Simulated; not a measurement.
System: the promethium ion Pm³⁺, configuration [Xe] 4f4 (high spin). Level of theory: scalar-relativistic Kohn-Sham, SOGGA, spin-polarised, spherical densities, finite nucleus. Computed with the in-house radial solver.

```
Z 61
configuration [Xe] 4f4
relativity scalar-relativistic
functional sogga,pbe
spin polarised
nucleus finite rms 4.962 fm
c 137.035999084
```

Launched within a batch that task.json describes:
```bash
python run_ks.py task.json out
```

Wanted: the radial spin density.

The curve integrates to 4 unpaired electrons, held by 4f (+4). Its largest value, 4.34 electrons/bohr, lies near r = 0.62 bohr. Regions of the opposite sign are negligible.

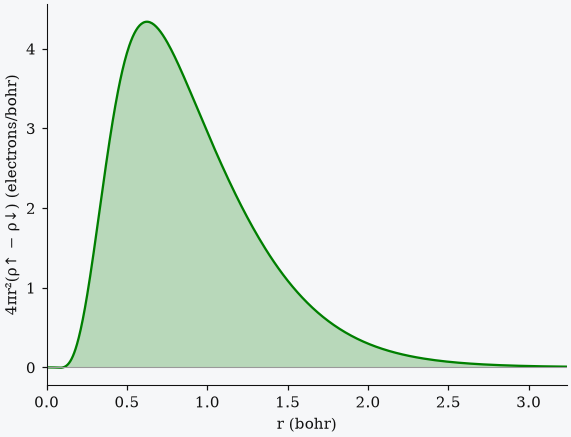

Time and hardware: the run behind this took 0.22 s on one thread (processor not recorded).
